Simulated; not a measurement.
**TiF4: one molecule under many settings**

How do the results and run time of TiF4 respond when the settings are drawn wide?

Computed with an electronic-structure code, Gaussian basis. Level: the settings change from run to run.

## 1. The molecule

An earlier PBE0-D4 in a triple-zeta def2 set relaxation fixed the geometry.

SMILES `[F][Ti]([F])([F])[F]`, 5 atoms, charge 0, spin multiplicity 1.

Atoms are counted from 1 here; the program's logs count them from 0.

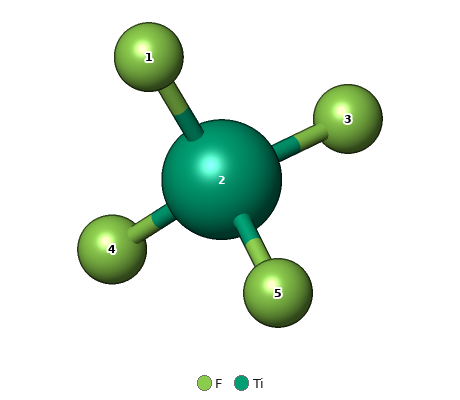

The geometry (fluorine green, titanium teal); atoms are numbered from 1 in the order of the file.

## 2. PBE0/6-31G

Set apart from the defaults: unrestricted orbitals, a grid of angular degree 47, D4 dispersion, relativity set to none.

in.yaml

```yaml
crystal:
  periodic: [false, false, false]
  atoms:
    - {symbol: F, position_ang: [0.185223, -0.771530, 1.548170]}
    - {symbol: Ti, position_ang: [0.009858, -0.014667, -0.008209]}
    - {symbol: F, position_ang: [-1.240185, 1.192441, 0.071105]}
    - {symbol: F, position_ang: [-0.417625, -1.215448, -1.191921]}
    - {symbol: F, position_ang: [1.512630, 0.735504, -0.460645]}
basis:
  gaussian: {orbitals: 6-31G, final_grid: {core_spheres: 20, valence_spheres: 16, degree: 47}}
magnetization: {spin_polarized: true, initial_magnetization: 0}
hamiltonian: {xc: {name: PBE0}, dispersion: d4, pseudopotentials: {relativity: none}}
output: {forces: true}
```

Command:

```bash
$ dft run in.yaml --threads 4 --pin off --events-out ev --progress --plain --max-ram 10444MiB
```

Standard output:

```text
Functional definition: PBE0
  name "PBE0"
  cite "Adamo & Barone, J. Chem. Phys. 110, 6158 (1999) doi:10.1063/1.478522"
  cite "Perdew, Burke & Ernzerhof, Phys. Rev. Lett. 77, 3865 (1996) doi:10.1103/PhysRevLett.77.3865"
  parent pbe
  parameter a = 0.25
  parameter kappa = 0.804
  parameter beta = 0.06672455060314922
  exchange = (1 - a)*pbe_x(kappa = kappa, mu = beta*pi^2/3) + a*exact_x
  correlation = pbe_c(beta = beta)
704 factors; integrals over basis functions are off by at most 3.5e-4 eV
mean field evaluation 1: about -33960.5970 eV, gradient 5.3e1 eV
mean field evaluation 2: about -33706.6962 eV, gradient 3.1e2 eV
mean field evaluation 4: about -33970.7805 eV, gradient 1.0e1 eV
mean field evaluation 8: about -33971.2397 eV, gradient 2.3e-1 eV
mean field evaluation 16: about -33971.2399 eV, gradient 5.4e-5 eV
mean field -33971.23988811 eV, -1248.4200393546 hartree, gradient 5.4e-5 eV, S^2 0.000000; 0 other end points of the search recorded, 0 dependent functions left out
the calculation of the forces begins
reference -33971.23994986 eV, -1248.4200416239 hartree; 29, 29 occupied and 36, 36 virtual orbitals, 704 factors
Total energy: -33971.31005611 eV, -1248.4226179809 hartree
Atom 0 at     0.185223    -0.771530     1.548170 Å, force     0.058201    -0.252713     0.520514 eV/Å
Atom 1 at     0.009858    -0.014667    -0.008209 Å, force    -0.000092     0.000065     0.000114 eV/Å
Atom 2 at    -1.240185     1.192441     0.071105 Å, force    -0.417449     0.402942     0.026730 eV/Å
Atom 3 at    -0.417625    -1.215448    -1.191921 Å, force    -0.143776    -0.402009    -0.396177 eV/Å
Atom 4 at     1.512630     0.735504    -0.460645 Å, force     0.503116     0.251715    -0.151180 eV/Å
Dipole moment:    -0.000200     0.000119     0.000147 e Å
```

Run time: 2.7 s. Hardware: 4 threads of Arm Neoverse V1, shared host.

Largest force 0.583 eV/Å, dipole 0.00 D, ⟨S²⟩ 0.000.

## 3. HF/def2-TZVPD

This run has atoms shaken by 0.03 Å.

in.yaml

```yaml
crystal:
  periodic: [false, false, false]
  atoms:
    - {symbol: F, position_ang: [0.229125, -0.753278, 1.532887]}
    - {symbol: Ti, position_ang: [0.008945, 0.006320, -0.000435]}
    - {symbol: F, position_ang: [-1.253967, 1.161532, 0.074931]}
    - {symbol: F, position_ang: [-0.417091, -1.207602, -1.155173]}
    - {symbol: F, position_ang: [1.498586, 0.750800, -0.460156]}
basis:
  gaussian: {orbitals: def2-TZVPD}
hamiltonian: {xc: {name: HF}}
```

Same command.

Standard output:

```text
Functional definition: HF
  name "HF"
  cite "Fock, Z. Phys. 61, 126 (1930) doi:10.1007/BF01340294"
  parent pbe
  exchange = exact_x
  correlation = 0
1558 factors; their error is unknown
mean field evaluation 1: about -33913.9342 eV, gradient 7.0e1 eV
mean field evaluation 2: about -33913.0280 eV, gradient 8.1e1 eV
mean field evaluation 4: about -33921.7605 eV, gradient 1.2e0 eV
mean field evaluation 8: about -33922.3403 eV, gradient 7.7e-2 eV
mean field -33922.34034420 eV, -1246.6230142611 hartree, gradient 2.7e-5 eV, S^2 0.000000; 0 other end points of the search recorded, 0 dependent functions left out
reference -33922.34034420 eV, -1246.6230142611 hartree; 29, 29 occupied and 179, 179 virtual orbitals, 1558 factors
Total energy: -33922.34034420 eV, -1246.6230142611 hartree
```

Run time: 1 s. Hardware: 4 threads of Arm Neoverse V1, shared host; peak memory 0.42 GiB.

## 4. HSE06/pcseg-2

Options: D3(BJ) dispersion.

in.yaml

```yaml
crystal:
  periodic: [false, false, false]
  atoms:
    - {symbol: F, position_ang: [0.185223, -0.771530, 1.548170]}
    - {symbol: Ti, position_ang: [0.009858, -0.014667, -0.008209]}
    - {symbol: F, position_ang: [-1.240185, 1.192441, 0.071105]}
    - {symbol: F, position_ang: [-0.417625, -1.215448, -1.191921]}
    - {symbol: F, position_ang: [1.512630, 0.735504, -0.460645]}
basis:
  gaussian: {orbitals: pcseg-2}
hamiltonian: {xc: {name: HSE06}, dispersion: d3bj}
output: {forces: true}
```

The command is unchanged.

Standard output:

```text
Functional definition: HSE06
  name "HSE06"
  cite "Heyd, Scuseria & Ernzerhof, J. Chem. Phys. 118, 8207 (2003) doi:10.1063/1.1564060"
  cite "Krukau, Vydrov, Izmaylov & Scuseria, J. Chem. Phys. 125, 224106 (2006) doi:10.1063/1.2404663"
  cite "Heyd & Scuseria, J. Chem. Phys. 120, 7274 (2004) doi:10.1063/1.1668634"
  cite "Ernzerhof & Perdew, J. Chem. Phys. 109, 3313 (1998) doi:10.1063/1.476928"
  cite "Perdew, Burke & Ernzerhof, Phys. Rev. Lett. 77, 3865 (1996) doi:10.1103/PhysRevLett.77.3865"
  parent pbe
  parameter a = 0.25
  parameter omega = 0.11/bohr
  # The whole range is PBE's own exchange, as in plane waves. The composition of these papers is wPBEh.
  exchange = pbe_x - a*pbe_x_sr(omega) + a*exact_x_sr(omega)
  correlation = pbe_c
1143 factors; their error is unknown
74 factors; integrals over basis functions are off by at most 3.9e-7 eV
mean field evaluation 1: about -33971.3298 eV, gradient 7.4e1 eV
mean field evaluation 2: about -33811.3720 eV, gradient 3.7e2 eV
mean field evaluation 4: about -33979.0852 eV, gradient 1.1e1 eV
mean field evaluation 8: about -33979.4024 eV, gradient 5.8e-2 eV
mean field -33979.40239363 eV, -1248.7200058999 hartree, gradient 2.7e-5 eV, S^2 0.000000; 0 other end points of the search recorded, 0 dependent functions left out
the calculation of the forces begins
reference -33979.40242603 eV, -1248.7200070904 hartree; 29, 29 occupied and 147, 147 virtual orbitals, 1143 factors
Total energy: -33979.44918733 eV, -1248.7217255364 hartree
Atom 0 at     0.185223    -0.771530     1.548170 Å, force     0.005880    -0.026981     0.056372 eV/Å
Atom 1 at     0.009858    -0.014667    -0.008209 Å, force     0.000416    -0.000240    -0.000274 eV/Å
Atom 2 at    -1.240185     1.192441     0.071105 Å, force    -0.044778     0.043064     0.003100 eV/Å
Atom 3 at    -0.417625    -1.215448    -1.191921 Å, force    -0.016264    -0.043759    -0.043017 eV/Å
Atom 4 at     1.512630     0.735504    -0.460645 Å, force     0.054746     0.027916    -0.016181 eV/Å
Dipole moment:    -0.000181     0.000108     0.000134 e Å
```

Wall time 2.5 s (4 threads of Arm Neoverse V1, shared host); peak memory 0.44 GiB.

Largest force 0.064 eV/Å, dipole 0.00 D.

## 5. CAM-B3LYP/def2-mTZVPP

Set apart from the defaults: coordinates scaled by 1.05, finite nuclei, D4 dispersion.

in.yaml

```yaml
crystal:
  periodic: [false, false, false]
  atoms:
    - {symbol: F, position_ang: [0.194484, -0.810107, 1.625578]}
    - {symbol: Ti, position_ang: [0.010351, -0.015400, -0.008619]}
    - {symbol: F, position_ang: [-1.302195, 1.252063, 0.074660]}
    - {symbol: F, position_ang: [-0.438506, -1.276220, -1.251517]}
    - {symbol: F, position_ang: [1.588261, 0.772279, -0.483677]}
basis:
  gaussian: {orbitals: def2-mTZVPP, nuclear_model: gaussian}
hamiltonian: {xc: {name: CAM-B3LYP}, dispersion: d4}
output: {forces: true}
```

Same command.

Standard output:

```text
Functional definition: CAM-B3LYP
  name "CAM-B3LYP"
  cite "Yanai, Tew & Handy, Chem. Phys. Lett. 393, 51 (2004) doi:10.1016/j.cplett.2004.06.011"
  cite "Iikura, Tsuneda, Yanai & Hirao, J. Chem. Phys. 115, 3540 (2001) doi:10.1063/1.1383587"
  cite "Becke, Phys. Rev. A 38, 3098 (1988) doi:10.1103/PhysRevA.38.3098"
  cite "Lee, Yang & Parr, Phys. Rev. B 37, 785 (1988) doi:10.1103/PhysRevB.37.785"
  cite "Vosko, Wilk & Nusair, Can. J. Phys. 58, 1200 (1980) doi:10.1139/p80-159"
  parameter alpha = 0.19
  parameter beta = 0.46
  parameter omega = 0.33/bohr
  parameter ac = 0.81
  # Exact exchange under (alpha + beta erf(omega r))/r, Becke's under what is left of 1/r.
  exchange = (1 - alpha - beta)*b88_x + beta*b88_x_sr(omega) + alpha*exact_x + beta*exact_x_lr(omega)
  correlation = (1 - ac)*vwn5_c + ac*lyp_c
999 factors; their error is unknown
295 factors; integrals over basis functions are off by at most 6.6e-6 eV
mean field evaluation 1: about -33980.2913 eV, gradient 8.8e1 eV
mean field evaluation 2: about -33692.1047 eV, gradient 5.1e2 eV
mean field evaluation 4: about -33993.0095 eV, gradient 1.6e1 eV
mean field evaluation 8: about -33993.5159 eV, gradient 1.2e-1 eV
mean field evaluation 16: about -33993.5160 eV, gradient 2.1e-5 eV
mean field -33993.51596187 eV, -1249.2386699662 hartree, gradient 2.1e-5 eV, S^2 0.000000; 0 other end points of the search recorded, 0 dependent functions left out
the calculation of the forces begins
reference -33993.51603712 eV, -1249.2386727313 hartree; 29, 29 occupied and 100, 100 virtual orbitals, 999 factors
Total energy: -33993.58460005 eV, -1249.2411923727 hartree
Atom 0 at     0.194484    -0.810107     1.625578 Å, force    -0.226457     0.975998    -2.006225 eV/Å
Atom 1 at     0.010351    -0.015400    -0.008619 Å, force     0.001439    -0.000872    -0.001077 eV/Å
Atom 2 at    -1.302195     1.252063     0.074660 Å, force     1.611656    -1.556449    -0.102031 eV/Å
Atom 3 at    -0.438506    -1.276220    -1.251517 Å, force     0.550429     1.547784     1.525886 eV/Å
Atom 4 at     1.588261     0.772279    -0.483677 Å, force    -1.937066    -0.966461     0.583448 eV/Å
Dipole moment:    -0.000188     0.000114     0.000141 e Å
```

It took 1.8 s on 4 threads of Arm Neoverse V1, shared host.

Largest force 2.243 eV/Å, dipole 0.00 D.

## 6. CCSD(T)/STO-3G

This run has correlated electrons set to all.

in.yaml

```yaml
crystal:
  periodic: [false, false, false]
  atoms:
    - {symbol: F, position_ang: [0.185223, -0.771530, 1.548170]}
    - {symbol: Ti, position_ang: [0.009858, -0.014667, -0.008209]}
    - {symbol: F, position_ang: [-1.240185, 1.192441, 0.071105]}
    - {symbol: F, position_ang: [-0.417625, -1.215448, -1.191921]}
    - {symbol: F, position_ang: [1.512630, 0.735504, -0.460645]}
basis:
  gaussian: {orbitals: STO-3G}
hamiltonian: {xc: {name: HF}}
correlation: {method: ccsd_t, electrons: all}
```

The command is unchanged.

Standard output:

```text
Functional definition: HF
  name "HF"
  cite "Fock, Z. Phys. 61, 126 (1930) doi:10.1007/BF01340294"
  parent pbe
  exchange = exact_x
  correlation = 0
531 factors; integrals over basis functions are off by at most 1.4e-4 eV
mean field evaluation 1: about -33528.3935 eV, gradient 4.3e1 eV
mean field evaluation 2: about -33528.4461 eV, gradient 4.3e1 eV
mean field evaluation 4: about -33534.9623 eV, gradient 1.0e0 eV
mean field evaluation 8: about -33534.9607 eV, gradient 9.1e-6 eV
mean field evaluation 16: about -33534.8715 eV, gradient 1.6e-2 eV
mean field -33534.96066259 eV, -1232.3870735375 hartree, gradient 1.0e-6 eV, S^2 0.000000; 0 other end points of the search recorded, 0 dependent functions left out
reference -33534.96066259 eV, -1232.3870735375 hartree; 29, 29 occupied and 9, 9 virtual orbitals, 531 factors
second order -6.04398879 eV of doubles, -0.00000000 eV of singles
cycle   1  -5.46667033 eV  change    5.8e-1 eV  update   1.8e-1
cycle   2  -6.07088935 eV  change   -6.0e-1 eV  update   6.0e-2
cycle   3  -6.08589609 eV  change   -1.5e-2 eV  update   2.4e-2
cycle   4  -6.08976484 eV  change   -3.9e-3 eV  update   3.2e-3
cycle   5  -6.09166071 eV  change   -1.9e-3 eV  update   1.1e-3
cycle   6  -6.09137362 eV  change    2.9e-4 eV  update   3.1e-4
cycle   7  -6.09122073 eV  change    1.5e-4 eV  update   9.1e-5
cycle   8  -6.09124306 eV  change   -2.2e-5 eV  update   3.1e-5
perturbative correction -0.79729375 eV, -0.0293000051 hartree
Total energy: -33541.84919941 eV, -1232.6402225962 hartree
```

It took 0.4 s on 4 threads of Arm Neoverse V1, shared host.

T1 0.016.

(Continued in part 2 of 2.)
